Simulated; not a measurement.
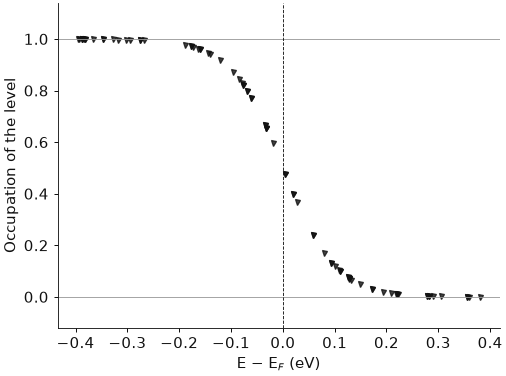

Occupations of the one-electron levels of the k mesh against their energy, from a run on ScSiPd, space group Pnma, 12 atoms in the cell, with the program.

Question: Name the smearing function and its width.

Answer: Fermi-Dirac smearing with a width of 0.05 eV. The occupations stay between 0 and 1 and have long exponential tails; the slope at the Fermi level is 1/(4 × width).

Cost: the run behind this (12 atoms in its input) needed 3 min of wall time on one thread of Arm Neoverse N1. The host was shared with other jobs. The program was a development build.
